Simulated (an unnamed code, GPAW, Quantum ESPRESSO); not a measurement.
# Bands by layer and vacuum level of monolayer Sc2CCl2, part 2 of 7

How far below the vacuum do the levels of monolayer Sc2CCl2 lie, and where along the normal do they sit?

unnamed code, Quantum ESPRESSO 7.5 and GPAW 26.7.0; DFT, LDA, plane-wave PAW, default files, scalar-relativistic (the session's first sound run).

So far, gap on the k-mesh (eV): step 2 (the crystal that the slab is cut from) 0.785.

### Step 3. Relaxation

System of this step: Sc2CCl2. The cell holds 5 atoms: 2 Cl, 2 Sc and 1 C. Cell: a = 3.444 Å, b = 3.444 Å, c = 20.791 Å, α = 90.0°, β = 90.0°, γ = 120.0°. It derives from Sc2CCl2. How the cell was made: sheets cut from a layered crystal; 1 sheet. Regions: L1, 1 atom (1 Cl); L2, 1 atom (1 Sc); L3, 1 atom (1 C); in, 1 atom (1 Sc); rest, 1 atom (1 Cl). Vacuum lies along c.

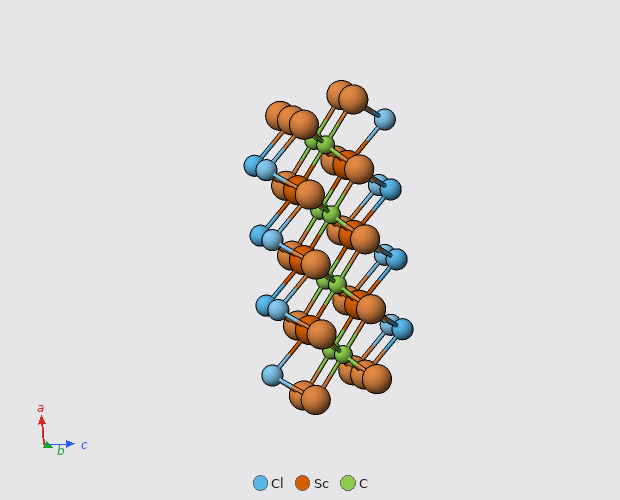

The cell of this step (chlorine blue, scandium orange, carbon green). 3×1×1 cells are drawn. Some periodic images of atoms are drawn too.

Levels and vacuum steps follow bond lengths, so the atoms are relaxed first. A dispersion term is on. Its parameters are those fitted for PBE, a rough choice beside LDA, which binds strongly by itself.

input.yaml

```yaml
crystal:
  lattice:
    - [3.443929292, 0.0, 0.0]
    - [-1.721964646, 2.982530256, 0.0]
    - [0.0, 0.0, 20.7910385691]
  atoms:
    - { symbol: Cl, position: [0.333333333, 0.666666667, 0.63926766] }
    - { symbol: Sc, position: [0.666666667, 0.333333333, 0.559165816] }
    - { symbol: C, position: [0.0, 0.0, 0.5] }
    - { symbol: Sc, position: [0.333333333, 0.666666667, 0.440834184] }
    - { symbol: Cl, position: [0.666666667, 0.333333333, 0.36073234] }
kpoints:
  mp_grid: { grid: [6, 6, 1] }
scf:
  occupations: { method: fermi_dirac, width: 0.02 }
  n_extra_bands: 8
hamiltonian:
  xc: lda
  pseudopotentials: { kind: paw }
  dispersion: d3bj
output:
  forces: true
  write_potential: true
  volumetric_format: []
relax:
  f_tol: 0.03
  max_steps: 45
  cell: { fix: [c, alpha, beta] }
```

Launch:

```console
$ dft run input.yaml --threads 8 --pin off --max-ram 14336MiB --backend cpu --events-out ev --progress --plain --runs-dir out
```

Numbers of over 12 decimals in the logs are rounded to 6 here.

The log of the run:

```text
Warning: the engine holds no damping parameters fitted to this dispersion correction and functional, so the run takes those fitted to pbe (hamiltonian.dispersion, under Limitations)
[...]
Crystal: 5 atoms, lattice volume = 213.558 Å³
Basis set: ecut = 420 eV, 4113 PW (Γ)
Bands: 28, of which v1, the nominal top of the filled ones, is band 20 counted from 1 (19 counted from 0)
Symmetry: 12 space group operations
[...]
k-points: 7 of 36
[...]
SCF iter   1: F=—  HF=-6518.404716 eV  |F-HF|=—  |Δ(HF+E_count)|=         —  Δρ=4.55e-3  dr2=1.01e-1  ethr=1.77e-3  ⟨swp⟩=7.3  Hψ=965  notcnv=0
[...]
SCF iter   8: F=-6518.385194 eV  HF=-6518.385194 eV  |F-HF|=2.08e-9  |Δ(HF+E_count)|=   2.70e-7  Δρ=4.91e-6  dr2=2.52e-8  ethr=2.50e-10  ⟨swp⟩=9.1  Hψ=1432  notcnv=0
SCF 1 converged in 8 iterations: F = -6518.385194 eV  dr2 = 2.52e-8
[...]
relax step   1: F+E_penalty+E_count = -6518.38519401 eV  Δ(F+E_penalty+E_count) = +0.000e0 eV  max|allowed force component| = 5.604e-1 eV/Å  Δτ_max = 0.0000 Å  P = -3.299 GPa  Ω = 213.558 Å³  fix = [c, alpha, beta]  reactions: c -2.702 GPa  (8 SCF iters, dr2 threshold 1.00e-7 eV, accepted)
Crystal: 5 atoms, lattice volume = 198.208 Å³
Basis set: ecut = 420 eV, 3921 PW (Γ)
[...]
iter 1 solved again at ethr=1.45e-3 eV; its pass at ethr=3.10e-3 eV (dr2=5.82e-1 eV) is discarded
[...]
SCF iter   8: F=-6518.553941 eV  HF=-6518.553941 eV  |F-HF|=5.16e-8  |Δ(HF+E_count)|=   3.19e-7  Δρ=6.35e-6  dr2=8.42e-8  ethr=1.25e-9  ⟨swp⟩=11.3  Hψ=1458  notcnv=0
SCF 2 converged in 8 iterations: F = -6518.553941 eV  dr2 = 8.42e-8
relax step   2: F+E_penalty+E_count = -6518.55394064 eV  Δ(F+E_penalty+E_count) = -1.687e-1 eV  max|allowed force component| = 5.485e-1 eV/Å  Δτ_max = 0.0836 Å  P = +1.159 GPa  Ω = 198.208 Å³  energy of the carried Pulay correction = +3.083e-3 eV  fix = [c, alpha, beta]  reactions: c +1.553 GPa  (8 SCF iters, dr2 threshold 5.00e-7 eV, accepted)
Crystal: 5 atoms, lattice volume = 197.030 Å³
Basis set: ecut = 420 eV, 3909 PW (Γ)
[...]
SCF iter   8: F=-6518.551557 eV  HF=-6518.551557 eV  |F-HF|=4.96e-8  |Δ(HF+E_count)|=   1.43e-7  Δρ=4.95e-6  dr2=6.29e-8  ethr=1.25e-9  ⟨swp⟩=10.6  Hψ=1300  notcnv=0
SCF 3 converged in 8 iterations: F = -6518.551557 eV  dr2 = 6.29e-8
relax step   3: F+E_penalty+E_count = -6518.55155706 eV  Δ(F+E_penalty+E_count) = +2.384e-3 eV  max|allowed force component| = 5.773e-1 eV/Å  Δτ_max = 0.0803 Å  P = -0.078 GPa  Ω = 197.030 Å³  energy of the carried Pulay correction = +3.329e-3 eV  fix = [c, alpha, beta]  (8 SCF iters, dr2 threshold 5.00e-7 eV, rejected (line search))
[...]
relax step   4: F+E_penalty+E_count = -6518.57821447 eV  Δ(F+E_penalty+E_count) = -2.427e-2 eV  max|allowed force component| = 2.086e-2 eV/Å  Δτ_max = 0.0314 Å  P = -0.138 GPa  Ω = 200.940 Å³  energy of the carried Pulay correction = +2.518e-3 eV  fix = [c, alpha, beta]  reactions: c -0.062 GPa  (10 SCF iters, accepted)
[...]
relax step   5: F+E_penalty+E_count = -6518.57871545 eV  Δ(F+E_penalty+E_count) = -5.010e-4 eV  max|allowed force component| = 3.558e-3 eV/Å  Δτ_max = 0.0018 Å  P = -0.001 GPa  Ω = 200.245 Å³  energy of the carried Pulay correction = +2.661e-3 eV  fix = [c, alpha, beta]  reactions: c -0.016 GPa  (6 SCF iters, dr2 threshold 7.79e-8 eV, accepted)
[...]
SCF iter   7: F=-6518.576849 eV  HF=-6518.576849 eV  |F-HF|=1.73e-11  |Δ(HF+E_count)|=  1.65e-10  Δρ=1.44e-7  dr2=2.11e-11  ethr=1.00e-12  ⟨swp⟩=7.4  Hψ=1006  notcnv=0
SCF 6 converged in 7 iterations: F = -6518.576849 eV  dr2 = 2.11e-11
relax step   6: F+E_penalty+E_count = -6518.57684906 eV  Δ(F+E_penalty+E_count) = +1.866e-3 eV  max|allowed force component| = 3.818e-3 eV/Å  Δτ_max = 0.0000 Å  P = -0.015 GPa  Ω = 200.245 Å³  fix = [c, alpha, beta]  reactions: c -0.025 GPa  stress off target by 1.04e-2 GPa on what of the cell is left free  SCF on the basis re-selected at this cell (its energy is not comparable with the rows above)  (7 SCF iters)
basis re-selected at this cell: Δ(F+E_penalty+E_count) = +1.866e-3 eV, ΔP = -0.014 GPa vs the last step (what re-selecting the basis moved, of the pressure what is left beyond the Pulay correction that the steps carried, after the strain that the cell walked since its last selection, with what the two solves' SCF thresholds leave and, on support functions, any second-order correction that the steps lacked; it is no m [...]
WARN: The output density's exchange-correlation potential varies sharply where the density is thin. Do not read a vacuum level from v_tot or v_xc, or from such a field of the output density. On a cell that repeats whose density bears no net charge and no dipole along the vacuum's axis use v_es (v_loc + v_h of the components); under efield.dipole_correction with no amplitude use v_es + v_field, which holds any externa [...]
SCF converged after 7 iterations
Free energy (F): -6518.576849 eV
[...]
Internal energy: -6518.576849 eV  (E = F + TS)
E sigma→0 (E₀):  -6518.576849 eV
Fermi energy:    0.217564 eV
[...]
--- Forces (eV/Å), atoms counted from 1 ---
  atom   1  Cl     0.00000000     0.00000000    -0.00208291
  atom   2  Sc     0.00000000    -0.00000000    -0.00381774
  atom   3  C      0.00000000    -0.00000000     0.00000000
  atom   4  Sc    -0.00000000     0.00000000     0.00381774
  atom   5  Cl    -0.00000000    -0.00000000     0.00208291
  max |Σ_I F_I| component: 1.39e-17 eV/Å
--- Stress (GPa, compression-positive) ---
       -0.010414       0.000000      -0.000000
       -0.000000      -0.010414      -0.000000
       -0.000000      -0.000000      -0.024581
  P = ⅓ Tr σ = -0.0151 GPa (-0.151 kbar)
--- Band table (eV; the first three rows and the last of 7) ---
  k-point 0: bands = [... 16 lower, -2.3658, -1.1619, -0.1054, -0.1054, 2.3891, 2.3891, 2.5777, 3.9477, ... 4 higher]
  k-point 1: bands = [... 16 lower, -2.5386, -1.0653, -0.8631, -0.3160, 1.8163, 2.8564, 2.9113, 3.7708, ... 4 higher]
  k-point 2: bands = [... 16 lower, -2.8616, -1.6139, -1.0223, -0.4235, 0.9152, 3.6344, 3.7916, 3.8600, ... 4 higher]
  k-point 6: bands = [... 16 lower, -3.7015, -1.6983, -1.6983, -0.7889, 2.9145, 3.3282, 3.3282, 4.3353, ... 4 higher]
--- Relaxed structure (5 steps of the walk, 4 accepted, 1 SCFs on fresh bases) ---
  F+E_penalty+E_count = -6518.57684906 eV   max|allowed force component| = 3.818e-3 eV/Å   (the final SCF, on the basis selected at the relaxed cell)
  cell:  # Å, volume = 200.2451 Å³
    - [3.334860, 0, 0]
    - [-1.667430, 2.888073, 0]
    - [0, 0, 20.7910385691]
  atoms:
    - { symbol: Cl, position: [0.333333, 0.666667, 0.636849] }
    - { symbol: Sc, position: [0.666667, 0.333333, 0.558225] }
    - { symbol: C, position: [0, 0, 0.5] }
    - { symbol: Sc, position: [0.333333, 0.666667, 0.441775] }
    - { symbol: Cl, position: [0.666667, 0.333333, 0.363151] }
```

Run time: 2.4 s. Hardware: 8 threads of Arm Neoverse V2, shared host; peak memory 0.55 GiB; 14 s of CPU time.

The steps of the relaxation:

```csv
step,energy less that of the first step (eV),largest force component (eV/Å),pressure (GPa),volume (Å³)
1,0.0000,0.5604,-3.30,213.56
2,-0.1687,0.5485,1.16,198.21
3,-0.1664,0.5773,-0.08,197.03
4,-0.1930,0.0209,-0.14,200.94
5,-0.1935,0.0036,0.00,200.25
6*,-0.1917,0.0038,-0.02,200.25
```

Relaxation steps marked * repeat the geometry before them on a plane-wave basis chosen anew for their cell, so energy and pressure can jump there. Relaxation step 3 was tried and not accepted.

The run keeps the 12 symmetry operations that it works with, so distortions that break them were not tested.

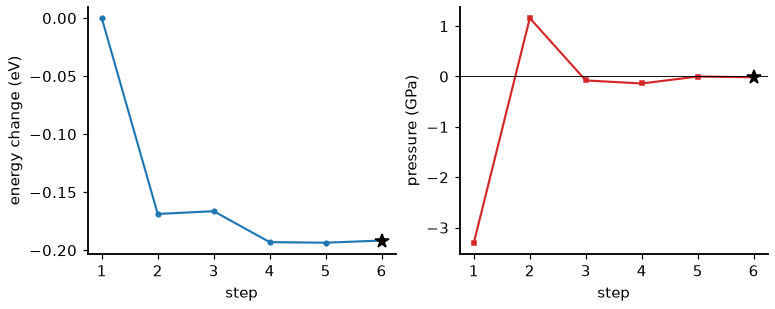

Energy and pressure along the relaxation. Stars mark steps on a basis chosen anew.

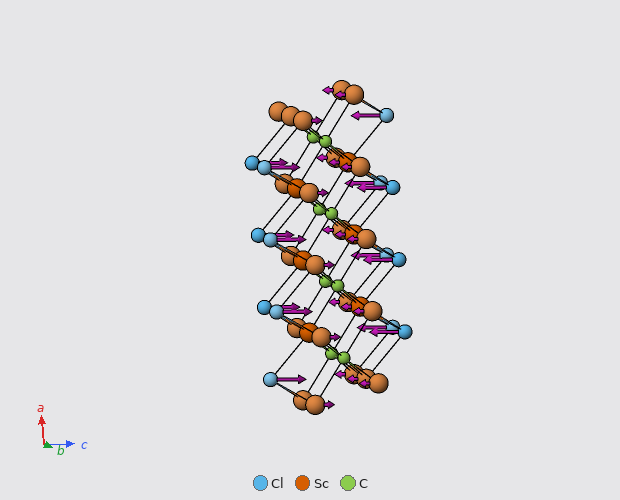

Displacements in the relaxation, exaggerated, measured against the changing cell; the longest in the cell stands for 0.05 Å. 3×1×1 cells are drawn. Some periodic images of atoms are drawn too.

```csv
cell as run,before,after,change
a (Å),3.444,3.335,-3.2 %
b (Å),3.444,3.335,-3.2 %
```

The atoms that moved most (Å, along periodic axes as changes of fractional coordinates times the final cell, across vacuum about the mean position):

```csv
atom,dx,dy,dz,length
Cl5,0.000,0.000,0.050,0.050
Cl1,0.000,0.000,-0.050,0.050
Sc2,0.000,0.000,-0.020,0.020
Sc4,0.000,0.000,0.020,0.020
```

Final coordinates:

```xyz
5
Lattice="3.3349 0.0000 0.0000 -1.6674 2.8881 0.0000 0.0000 0.0000 20.7910" Properties=species:S:1:pos:R:3
Cl    0.0000    1.9254   13.2407
Sc    1.6674    0.9627   11.6061
C     0.0000    0.0000   10.3955
Sc    0.0000    1.9254    9.1850
Cl    1.6674    0.9627    7.5503
```

A gap read on the k-mesh alone can miss the band edges.

This step gave:

```
free energy                                                         : -6518.5768 eV
Fermi energy                                                        : 0.2176 eV
pressure                                                            : -0.01514 GPa
gap on the k-mesh                                                   : 0.6540 eV
ionisation potential, upper face                                    : 6.006 eV
upper vacuum level less the lowest empty level (Kohn–Sham affinity) : 5.352 eV
ionisation potential, lower face                                    : 6.006 eV
```

The relaxation ends with a largest force component of 0.0038 eV/Å.

### Step 4. Bands by layer

The main run: bands along the zone's path, the projected DOS and the planar potential.

input.yaml

```yaml
crystal:
  lattice:
    - [3.3348596504, 0.0, 0.0]
    - [-1.6674298252, 2.8880731753, 0.0]
    - [0.0, 0.0, 20.7910385691]
  atoms:
    - { symbol: Cl, position: [0.3333333333, 0.6666666667, 0.6368487196] }
    - { symbol: Sc, position: [0.6666666667, 0.3333333333, 0.5582246594] }
    - { symbol: C, position: [0.0, 0.0, 0.5] }
    - { symbol: Sc, position: [0.3333333333, 0.6666666667, 0.4417753406] }
    - { symbol: Cl, position: [0.6666666667, 0.3333333333, 0.3631512804] }
kpoints:
  mp_grid: { grid: [12, 12, 1] }
scf:
  occupations: { method: fermi_dirac, width: 0.02 }
  n_extra_bands: 8
hamiltonian:
  xc: lda
  pseudopotentials: { kind: paw }
output:
  forces: true
  write_potential: true
  volumetric_format: []
  efg: { contact_densities: true }
  dos:
    projected: true
    de: 0.05
    e_range: [-30, 12]
    method: { smearing: { sigma: 0.12, scheme: gaussian } }
  eigenstates:
    kpoints:
      - [0.33333333, 0.33333333, 0.0]
      - [0.31666667, 0.31666667, 0.0]
      - [0.3, 0.3, 0.0]
      - [0.28333333, 0.28333333, 0.0]
      - [0.26666667, 0.26666667, 0.0]
      - [0.25, 0.25, 0.0]
      # [... 40 more points ...]
      - [0.36666667, 0.26666667, 0.0]
      - [0.35, 0.3, 0.0]
    e_range: [-8.0, 6.0]
    unfold:
      supercell_matrix: [[1, 0, 0], [0, 1, 0], [0, 0, 1]]
      layers:
        axis: 3
        edges: [0.168342, 0.445158, 0.470417, 0.529583, 0.554842, 0.831658]
```

The log of the run:

```text
[...]
Crystal: 5 atoms, lattice volume = 200.245 Å³
Basis set: ecut = 420 eV, 3969 PW (Γ)
Bands: 28, of which v1, the nominal top of the filled ones, is band 20 counted from 1 (19 counted from 0)
Symmetry: 12 space group operations
[...]
k-points: 19 of 144
[...]
SCF iter   1: F=—  HF=-6517.271514 eV  |F-HF|=—  |Δ(HF+E_count)|=         —  Δρ=4.73e-3  dr2=1.04e-1  ethr=1.77e-3  ⟨swp⟩=6.9  Hψ=2642  notcnv=0  defer=1
[...]
SCF iter   9: F=-6517.252827 eV  HF=-6517.252827 eV  |F-HF|=3.24e-9  |Δ(HF+E_count)|=   2.63e-7  Δρ=1.33e-6  dr2=3.91e-9  ethr=2.50e-10  ⟨swp⟩=16.6  Hψ=4702  notcnv=0
SCF 1 converged in 9 iterations: F = -6517.252827 eV  dr2 = 3.91e-9
[...]
NSCF: frozen V_eff on 48 k-points
[...]
SCF converged after 9 iterations
Free energy (F): -6517.252827 eV
[...]
Internal energy: -6517.252827 eV  (E = F + TS)
E sigma→0 (E₀):  -6517.252827 eV
Fermi energy:    0.215695 eV
[...]
--- Forces (eV/Å), atoms counted from 1 ---
  atom   1  Cl     0.00000000    -0.00000000     0.09404177
  atom   2  Sc     0.00000000     0.00000000     0.10002766
  atom   3  C      0.00000000     0.00000000     0.00000000
  atom   4  Sc     0.00000000    -0.00000000    -0.10002766
  atom   5  Cl     0.00000000     0.00000000    -0.09404177
  max |Σ_I F_I| component: 2.78e-17 eV/Å
[...]
atom   1  Cl V_zz =    +1.291966   η = 0.0000   by run symmetry: allowed
            electrostatic potential = -1769.073831 V   contact ρ = 23905.475682 e/Å³
  atom   2  Sc V_zz =    +0.072946   η = 0.0000   by run symmetry: allowed
            electrostatic potential = -2360.661262 V   contact ρ = 48233.426790 e/Å³
  atom   3  C  V_zz =    +0.107690   η = 0.0000   by run symmetry: allowed
            electrostatic potential = -408.807834 V   contact ρ = 852.953849 e/Å³
  atom   4  Sc V_zz =    +0.072946   η = 0.0000   by run symmetry: allowed
            electrostatic potential = -2360.661262 V   contact ρ = 48233.426790 e/Å³
  atom   5  Cl V_zz =    +1.291966   η = 0.0000   by run symmetry: allowed
            electrostatic potential = -1769.073831 V   contact ρ = 23905.475682 e/Å³
--- Band table (eV; the first three rows and the last of 19) ---
  k-point 0: bands = [... 16 lower, -2.3669, -1.1654, -0.1120, -0.1120, 2.3914, 2.3914, 2.5804, 3.9505, ... 4 higher]
  k-point 1: bands = [... 16 lower, -2.4134, -1.1111, -0.3825, -0.1856, 2.2400, 2.5234, 2.6726, 3.8452, ... 4 higher]
  k-point 2: bands = [... 16 lower, -2.5397, -1.0691, -0.8691, -0.3226, 1.8182, 2.8585, 2.9133, 3.7726, ... 4 higher]
  k-point 18: bands = [... 16 lower, -3.7021, -1.7041, -1.7041, -0.7940, 2.9165, 3.3287, 3.3287, 4.3373, ... 4 higher]
```

The job ended after 2.5 s (8 threads; peak memory 0.73 GiB).

This step gave:

```
free energy                                                         : -6517.2528 eV
Fermi energy                                                        : 0.2157 eV
gap on the k-mesh                                                   : 0.6623 eV
share of occupied states in no projected shell                      : 0.0041 of the occupied states in the window
ionisation potential, upper face                                    : 6.012 eV
upper vacuum level less the lowest empty level (Kohn–Sham affinity) : 5.350 eV
ionisation potential, lower face                                    : 6.012 eV
```

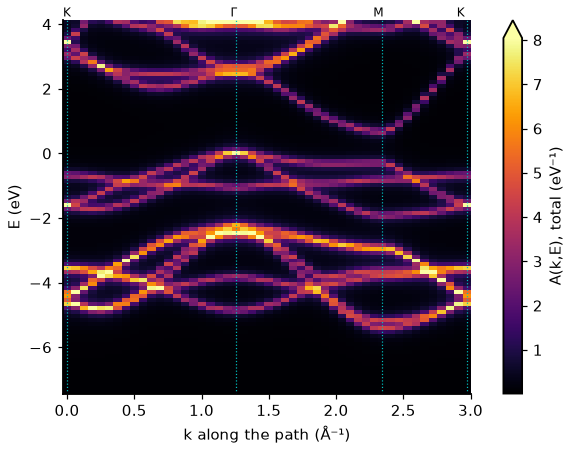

A(k,E), total over k along the path and E. Zero: valence-band maximum.

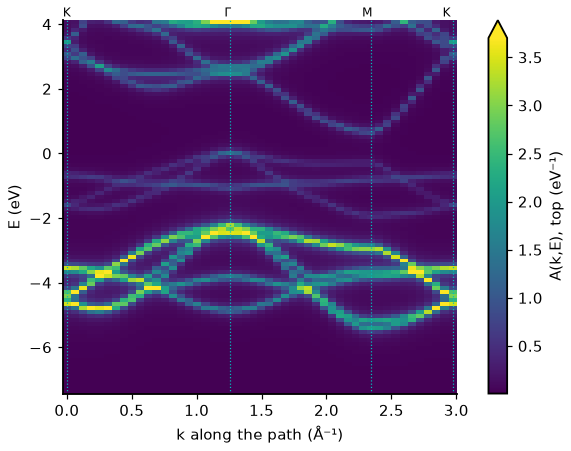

A(k,E), top over k along the path and E. Zero: valence-band maximum.

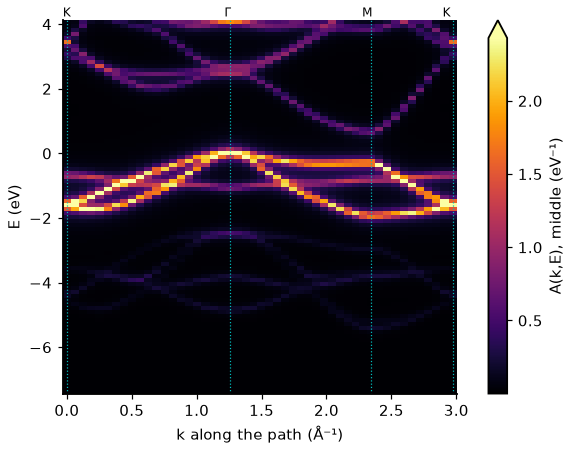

A(k,E), middle over k along the path and E. Zero: valence-band maximum.

Peaks of A(k,E) at the labelled points: for each region the eleven nearest the zero at most, each over 6 % of that point's highest, and the highest may be left out; weight and spread sum the levels within three half widths or 0.3 eV, so near peaks share levels. Peaks of the spectral function, the first 40 of 67 rows:

```csv
point,weight on,E (eV),A (1/eV),weight near the peak,rms spread of levels (eV)
K,total,-4.63,8.639,4,0.135
K,total,-4.37,8.595,4,0.135
K,total,-3.59,8.103,2,0
K,total,-1.59,8.019,2,0
K,total,-0.67,4.003,1,0
K,total,3.03,4.309,1,0
K,total,3.45,8.111,2,0
K,top,-4.63,4.169,1.928,0.135
K,top,-4.37,4.128,1.928,0.135
K,top,-3.59,3.835,0.948,0
K,top,-1.59,0.73,0.179,0
K,top,-0.67,0.639,0.159,0
K,top,3.03,1.338,0.315,0
K,top,3.45,2.033,0.498,0
K,middle,-1.59,5.181,1.299,0
K,middle,-0.67,1.301,0.322,0
K,middle,3.03,0.504,0.11,0
K,middle,3.45,1.643,0.41,0
Γ,total,-4.85,4.025,1,0
Γ,total,-3.85,4.022,1,0
Γ,total,-2.49,8.77,4,0.116
Γ,total,-2.25,8.83,4,0.116
Γ,total,-1.05,4.099,1,0
Γ,total,0.01,7.948,2,0
Γ,total,2.51,8.63,3,0.089
Γ,total,2.69,5.306,3,0.089
Γ,total,4.07,17.57,5,0.039
Γ,top,-4.85,1.673,0.416,0
Γ,top,-3.85,1.849,0.461,0
Γ,top,-2.49,3.837,1.838,0.116
Γ,top,-2.25,4.238,1.838,0.116
Γ,top,-1.05,0.977,0.235,0
Γ,top,0.01,1.345,0.336,0
Γ,top,2.51,2.319,0.838,0.091
Γ,top,2.69,1.578,0.838,0.091
Γ,top,4.07,5.304,1.518,0.04
Γ,middle,-4.85,0.232,0.057,0
Γ,middle,-3.85,0.265,0.066,0
Γ,middle,-2.49,0.589,0.153,0.049
Γ,middle,-1.05,1,0.245,0
```

The DOS has structure finer than the step of the table below, so its rows give means over 2 eV, whole bins alone (the curve runs from -28.6 to 3.80 eV). Peaks (eV: height): total -26.5: 27.5, -15.0: 8.37, -3.7: 8.26, -0.9: 8.10; Cl 3p -4.9: 3.58, -3.7: 6.90, -2.9: 4.20; Sc 3d -0.9: 2.73, 1.9: 1.80, 2.6: 2.06, 3.4: 1.89; C 2p -1.7: 1.64, -0.9: 4.18; C 2s -7.8: 2.19.

* holds the states left over by the projection beside any projected weight of its own. Table of DOS by E, zero at the valence-band maximum; means over each step; 7 of 9 lines; values in states/eV/cell:

```csv
E (eV),total,Cl 3p,Sc 3d,C 2p,C 2s,Sc 4s,Sc 4p*
-26,5.99,0.0247,0.0146,0.0430,0.0147,0.0164,0
-24,0,0,0,0,0,0,0
-22,0,0,0,0,0,0,0
-20,0,0,0,0,0,0,0
-18,0,0,0,0,0,0,0
-16,1.36,0.00665,0.0476,0.00139,5.3e-5,0.0975,0.0136
-14,0.642,0.00212,0.0344,3.8e-4,2.6e-5,0.00865,0.00535
-12,0,0,0,0,0,0,0
-10,2.3e-4,7.0e-6,4.8e-6,0,1.2e-4,7.9e-5,5.7e-6
-8,1.000,0.0127,0.171,0.00505,0.625,0.147,0.0280
-6,0.414,0.340,0.0402,0.00758,0.00216,0.0191,0.00422
-4,4.35,3.60,0.411,0.101,0.0339,0.103,0.0540
-2,2.41,1.23,0.466,0.622,0.00594,0.0425,0.0454
0,1.93,0.157,0.736,0.976,5.5e-4,0.0170,0.0405
2,1.34,0.0870,1.15,0.0572,3.9e-4,0.00260,0.0372
```

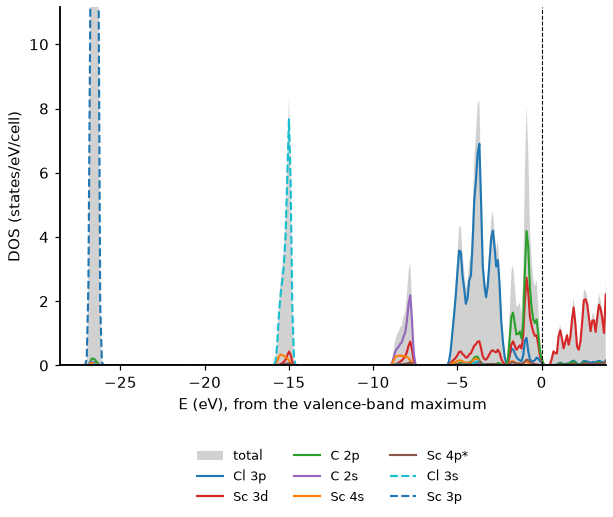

DOS against E. The peaks of deep states run off the scale.

(Part 2 of 7 ends here.)

[Logs are printed without paths, hosts, clocks, repeated set-up lines and the standing remarks that a program may print on its own settings, such as how far it seeks lower states.]

[Hosts, paths, dates, database ids (printed as entryN), source tags and the programs' standing remarks are cut or masked in the printed files.]

[Maps of the electrostatic potential energy from the unnamed code leave out the sawtooth potential of an applied field or a dipole correction, so their vacuum need not be flat; work functions include it.]
